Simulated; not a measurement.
**Mg₂H (doublet): wave-function methods side by side at angle Mg2–Mg1–H3 = 159.5°, cc-pVDZ**

Aim: climb from Hartree-Fock through coupled cluster and multireference methods for Mg₂H (doublet) at one geometry and basis, and see what each rung misses.

Computed with an electronic-structure code, Gaussian basis. Level: cc-pVDZ, core rule «outside noble gas», up to 10 orbitals frozen.

Plan: UHF; CCSD(T) on ROHF; CCSD(T) on UHF; BCCD(T) on ROHF; CISD as a restricted active space (open shells left free, so some higher excitations enter); CCSDT(Q) on ROHF; CCSDT(Q) on UHF; CASSCF and MRCISD+Q, 3 electrons in 3 orbitals; CASSCF and NEVPT2, 3 electrons in 3 orbitals; Full CI.

22 further runs of the same task are left out: 12 for a known fault of the program, 8 that didn't finish, 2 set aside as unsound or not needed. Runs told in other sessions of the task aren't counted.

### 1 The system

The geometry derives from a PBE0/def2-TZVP stationary point (not a proven minimum). One angle is set to the value named; bond lengths are kept.

3 atoms, charge 0, spin multiplicity 2.

Atoms are counted from 1 here; the program's logs count them from 0.

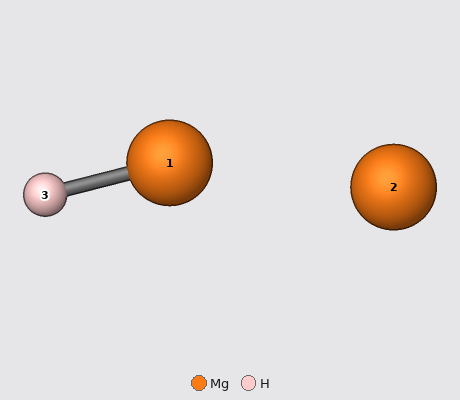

The structure; magnesium orange, hydrogen pink; atoms are numbered from 1 in the order of the file.

In the tables R marks a restricted open-shell determinant and U an unrestricted one; 'pair' is the active space of 3 electrons in 3 orbitals; energies count from the table's Hartree-Fock row.

### 2 UHF

in.yaml

```yaml
crystal:
  periodic: [false, false, false]
  atoms:
    - {symbol: Mg, position_ang: [-0.283766, 0.000000, 0.430477]}
    - {symbol: Mg, position_ang: [0.258647, 0.000000, -2.569106]}
    - {symbol: H, position_ang: [0.025118, 0.000000, 2.138628]}
basis:
  gaussian: {orbitals: cc-pVDZ}
magnetization: {spin_polarized: true, initial_magnetization: 1}
hamiltonian: {xc: hf}
output: {orbitals: {seedname: orbitals}}
```

Run with:

```bash
$ dft run in.yaml --threads 1 --pin off --events-out ev --progress --plain --max-ram 2393MiB
```

Output:

```text
Functional definition: HF
  name "HF"
  cite "Fock, Z. Phys. 61, 126 (1930) doi:10.1007/BF01340294"
  parent pbe
  exchange = exact_x
  correlation = 0
370 factors; integrals over basis functions are off by at most 1.1e-3 eV
mean field evaluation 1: about -10877.1899 eV, gradient 5.1e0 eV
mean field evaluation 2: about -10877.2268 eV, gradient 5.2e0 eV
mean field evaluation 4: about -10878.0135 eV, gradient 1.2e0 eV
mean field evaluation 8: about -10878.1302 eV, gradient 4.3e-2 eV
mean field evaluation 16: about -10877.5712 eV, gradient 2.3e0 eV
mean field evaluation 32: about -10877.5971 eV, gradient 2.1e0 eV
mean field evaluation 64: about -10878.0203 eV, gradient 7.7e-1 eV
mean field evaluation 96: about -10878.1303 eV, gradient 3.1e-5 eV
mean field -10878.13033639 eV, -399.7639164006 hartree, gradient 3.1e-5 eV, S^2 0.813154; 0 other end points of the search recorded, 0 dependent functions left out
reference -10878.13033639 eV, -399.7639164006 hartree; 13, 12 occupied and 28, 29 virtual orbitals, 370 factors
Total energy: -10878.13033639 eV, -399.7639164006 hartree
```

Run time: 0.48 s. Hardware: 1 thread of Arm Neoverse V1, shared host.

From the report: ⟨S²⟩ of the determinant 0.813 (pure doublet: 0.75).

### 3 CCSD(T) on ROHF

in.yaml: that of step 2 with these lines changed.

```diff
@@ -8,4 +8,4 @@
   gaussian: {orbitals: cc-pVDZ}
-magnetization: {spin_polarized: true, initial_magnetization: 1}
-hamiltonian: {xc: hf}
-output: {orbitals: {seedname: orbitals}}
+magnetization: {spin_polarized: false, initial_magnetization: 1}
+correlation: {method: ccsd_t, electrons: outside_noble_gas}
+output: {forces: true}
```

Launched as before.

Output, shortened:

```text
Functional definition: HF
  name "HF"
  cite "Fock, Z. Phys. 61, 126 (1930) doi:10.1007/BF01340294"
  parent pbe
[...]
370 factors; integrals over basis functions are off by at most 1.1e-3 eV
[...]
mean field -10878.01477849 eV, -399.7596697264 hartree, gradient 2.0e-6 eV, S^2 0.750000; 9 other end points of the search recorded, 0 dependent functions left out
[...]
determinant -10878.01477849 eV, -399.7596697264 hartree, with singles and doubles -10880.05102036 eV, -399.8345002348 hartree
determinant -10876.68840729 eV, -399.7109264836 hartree, with singles and doubles -10878.84059710 eV, -399.7900180005 hartree
determinant -10876.66974128 eV, -399.7102405205 hartree, with singles and doubles -10878.82738715 eV, -399.7895325436 hartree
determinant -10875.01921349 eV, -399.6495847428 hartree, with singles and doubles -10877.43811216 eV, -399.7384776294 hartree
[...]
10 core orbitals not correlated: weight in the atoms' cores, before any rotation towards them, 1.000 or more for the frozen orbitals, at most 0.000 for the correlated occupied ones
reference -10878.01477849 eV, -399.7596697264 hartree; 3, 2 occupied and 28, 29 virtual orbitals, 370 factors
second order -1.39134228 eV of doubles, -0.03555114 eV of singles
cycle   1  -2.03597893 eV  change    2.6e-4 eV  update   2.2e-3
[...]
cycle  13  -2.03635573 eV  change    6.8e-7 eV  update   4.6e-7
perturbative correction -0.04325917 eV, -0.0015897453 hartree
[...]
Total energy: -10880.09439340 eV, -399.8360941646 hartree
Atom 0 at    -0.283766     0.000000     0.430477 Å, force     0.099136    -0.000000    -0.031775 eV/Å
Atom 1 at     0.258647     0.000000    -2.569106 Å, force    -0.038426     0.000000     0.007477 eV/Å
Atom 2 at     0.025118     0.000000     2.138628 Å, force    -0.060710     0.000000     0.024299 eV/Å
Dipole moment:    -0.142363    -0.000000    -0.278664 e Å
```

Run time: 2.3 s. Hardware: 1 thread of Arm Neoverse V1, shared host.

From the report: correlation -2.0796 eV; T1 0.057; largest double amplitude 0.07.

### 4 CCSD(T) on UHF

in.yaml: that of step 3 with these lines changed.

```diff
@@ -8,3 +8,3 @@
   gaussian: {orbitals: cc-pVDZ}
-magnetization: {spin_polarized: false, initial_magnetization: 1}
+magnetization: {spin_polarized: true, initial_magnetization: 1}
 correlation: {method: ccsd_t, electrons: outside_noble_gas}
```

Launched as before.

Output, shortened:

```text
Functional definition: HF
  name "HF"
  cite "Fock, Z. Phys. 61, 126 (1930) doi:10.1007/BF01340294"
  parent pbe
[...]
370 factors; integrals over basis functions are off by at most 1.1e-3 eV
[...]
mean field -10878.13033639 eV, -399.7639164006 hartree, gradient 2.5e-6 eV, S^2 0.813155; 11 other end points of the search recorded, 0 dependent functions left out
determinant -10878.13033639 eV, -399.7639164006 hartree, with singles and doubles -10880.05958902 eV, -399.8348151272 hartree
determinant -10876.71488208 eV, -399.7118994142 hartree, with singles and doubles -10878.84374821 eV, -399.7901338014 hartree
determinant -10876.71209884 eV, -399.7117971322 hartree, with singles and doubles -10878.73553133 eV, -399.7861569045 hartree
determinant -10875.30968892 eV, -399.6602595181 hartree, with singles and doubles -10877.35565264 eV, -399.7354472981 hartree
[...]
10 core orbitals not correlated: weight in the atoms' cores, before any rotation towards them, 1.000 or more for the frozen orbitals, at most 0.000 for the correlated occupied ones
reference -10878.13033639 eV, -399.7639164006 hartree; 3, 2 occupied and 28, 29 virtual orbitals, 370 factors
second order -1.33000407 eV of doubles, -0.00000000 eV of singles
cycle   1  -1.92916426 eV  change    8.8e-5 eV  update   1.6e-3
[...]
cycle  13  -1.92965659 eV  change    3.7e-7 eV  update   3.6e-7
perturbative correction -0.03596088 eV, -0.0013215380 hartree
[...]
Total energy: -10880.09595385 eV, -399.8361515102 hartree
Atom 0 at    -0.283766     0.000000     0.430477 Å, force     0.098621    -0.000000    -0.031213 eV/Å
Atom 1 at     0.258647     0.000000    -2.569106 Å, force    -0.038158     0.000000     0.006591 eV/Å
Atom 2 at     0.025118     0.000000     2.138628 Å, force    -0.060463     0.000000     0.024622 eV/Å
Dipole moment:    -0.142144     0.000000    -0.278949 e Å
```

It took 2.4 s on 1 thread of Arm Neoverse V1, shared host.

From the report: ⟨S²⟩ of the determinant 0.813 (pure doublet: 0.75); correlation -1.9656 eV; T1 0.034; largest double amplitude 0.07.

### 5 BCCD(T) on ROHF

in.yaml: that of step 4 with these lines changed.

```diff
@@ -8,4 +8,3 @@
   gaussian: {orbitals: cc-pVDZ}
-magnetization: {spin_polarized: true, initial_magnetization: 1}
-correlation: {method: ccsd_t, electrons: outside_noble_gas}
-output: {forces: true}
+magnetization: {spin_polarized: false, initial_magnetization: 1}
+correlation: {method: bccd_t, electrons: outside_noble_gas}
```

Launched as before.

Output, shortened:

```text
Functional definition: HF
  name "HF"
  cite "Fock, Z. Phys. 61, 126 (1930) doi:10.1007/BF01340294"
  parent pbe
[...]
370 factors; integrals over basis functions are off by at most 1.1e-3 eV
[...]
mean field -10878.01477849 eV, -399.7596697264 hartree, gradient 2.0e-6 eV, S^2 0.750000; 9 other end points of the search recorded, 0 dependent functions left out
[...]
determinant -10878.01477849 eV, -399.7596697264 hartree, with singles and doubles -10880.05102036 eV, -399.8345002348 hartree
determinant -10876.68840729 eV, -399.7109264836 hartree, with singles and doubles -10878.84059710 eV, -399.7900180005 hartree
determinant -10876.66974128 eV, -399.7102405205 hartree, with singles and doubles -10878.82738715 eV, -399.7895325436 hartree
determinant -10875.01921349 eV, -399.6495847428 hartree, with singles and doubles -10877.43811216 eV, -399.7384776294 hartree
determinant -10874.94678769 eV, -399.6469231438 hartree, with singles and doubles -10877.42395426 eV, -399.7379573362 hartree
determinant -10874.69332181 eV, -399.6376084446 hartree, with singles and doubles -10877.16785638 eV, -399.7285459127 hartree
10 core orbitals not correlated: weight in the atoms' cores, before any rotation towards them, 1.000 or more for the frozen orbitals, at most 0.000 for the correlated occupied ones
reference -10878.01477849 eV, -399.7596697264 hartree; 3, 2 occupied and 28, 29 virtual orbitals, 370 factors
second order -1.39134228 eV of doubles, -0.03555114 eV of singles
cycle   1  -2.04965427 eV  change   -1.3e-2 eV  update   1.2e-2
[...]
cycle  13  -2.04209352 eV  change   -7.0e-7 eV  update   3.8e-6
perturbative correction -0.03889306 eV, -0.0014292936 hartree
Total energy: -10880.09576507 eV, -399.8361445725 hartree
```

Run time: 1.7 s. Hardware: 1 thread of Arm Neoverse V1, shared host.

From the report: correlation -2.0810 eV; largest double amplitude 0.07.

### 6 CISD as a restricted active space (open shells left free, so some higher excitations enter)

in.yaml: that of step 5 with these lines changed.

```diff
@@ -9,2 +9,2 @@
 magnetization: {spin_polarized: false, initial_magnetization: 1}
-correlation: {method: bccd_t, electrons: outside_noble_gas}
+correlation: {active_space: {ras: {orbitals: [2, 1, 28], electrons: 5, max_holes: 2, max_particles: 2}, fixed_orbitals: true}}
```

Launched as before.

Output:

```text
Functional definition: HF
  name "HF"
  cite "Fock, Z. Phys. 61, 126 (1930) doi:10.1007/BF01340294"
  parent pbe
  exchange = exact_x
  correlation = 0
370 factors; integrals over basis functions are off by at most 1.1e-3 eV
mean field evaluation 1: about -10877.2231 eV, gradient 5.5e0 eV
mean field evaluation 2: about -10877.2622 eV, gradient 5.6e0 eV
mean field evaluation 4: about -10877.8942 eV, gradient 9.0e-1 eV
mean field evaluation 8: about -10877.9704 eV, gradient 4.7e-1 eV
mean field evaluation 16: about -10878.0148 eV, gradient 8.8e-7 eV
mean field evaluation 32: about -10878.0107 eV, gradient 4.2e-1 eV
mean field -10878.01477849 eV, -399.7596697264 hartree, gradient 2.0e-6 eV, S^2 0.750000; 4 other end points of the search recorded, 0 dependent functions left out
reference -10878.01477849 eV, -399.7596697264 hartree; 13, 12 occupied and 28, 29 virtual orbitals, 370 factors
state -10879.95797410 eV, -399.8310808479 hartree
Total energy: -10879.95797410 eV, -399.8310808479 hartree
```

Run time: 0.6 s. Hardware: 1 thread of Arm Neoverse V1, shared host.

From the report: 4,981 determinants.

### 7 CCSDT(Q) on ROHF

in.yaml: that of step 6 with these lines changed.

```diff
@@ -9,2 +9,2 @@
 magnetization: {spin_polarized: false, initial_magnetization: 1}
-correlation: {active_space: {ras: {orbitals: [2, 1, 28], electrons: 5, max_holes: 2, max_particles: 2}, fixed_orbitals: true}}
+correlation: {method: ccsdt_q, electrons: outside_noble_gas}
```

Launched as before.

Output, shortened:

```text
Functional definition: HF
  name "HF"
  cite "Fock, Z. Phys. 61, 126 (1930) doi:10.1007/BF01340294"
  parent pbe
[...]
724 factors; integrals over basis functions are off by at most 1.3e-7 eV
[...]
mean field -10878.01482086 eV, -399.7596712834 hartree, gradient 2.0e-6 eV, S^2 0.750000; 9 other end points of the search recorded, 0 dependent functions left out
[...]
determinant -10878.01482086 eV, -399.7596712834 hartree, with singles and doubles -10880.05106262 eV, -399.8345017878 hartree
determinant -10876.68845732 eV, -399.7109283224 hartree, with singles and doubles -10878.84064593 eV, -399.7900197949 hartree
determinant -10876.66979119 eV, -399.7102423546 hartree, with singles and doubles -10878.82743944 eV, -399.7895344655 hartree
determinant -10875.01926983 eV, -399.6495868133 hartree, with singles and doubles -10877.43816041 eV, -399.7384794025 hartree
determinant -10874.94683009 eV, -399.6469247020 hartree, with singles and doubles -10877.42401106 eV, -399.7379594237 hartree
determinant -10874.69337822 eV, -399.6376105178 hartree, with singles and doubles -10877.16787816 eV, -399.7285467131 hartree
10 core orbitals not correlated: weight in the atoms' cores, before any rotation towards them, 1.000 or more for the frozen orbitals, at most 0.000 for the correlated occupied ones
reference -10878.01482086 eV, -399.7596712834 hartree; 3, 2 occupied and 28, 29 virtual orbitals, 724 factors
second order -1.39137339 eV of doubles, -0.03555093 eV of singles
cycle   1  -1.79292097 eV  change   -3.6e-1 eV  update   7.7e-2
[...]
cycle  20  -2.09748951 eV  change   -3.0e-7 eV  update   4.9e-7
perturbative correction -0.00147206 eV, -0.0000540971 hartree
Total energy: -10880.11378243 eV, -399.8368066982 hartree
```

Run time: 6 s. Hardware: 1 thread of Arm Neoverse V1, shared host.

From the report: correlation -2.0990 eV; T1 0.061; largest double amplitude 0.07.

(Part 1 of 2 ends here.)
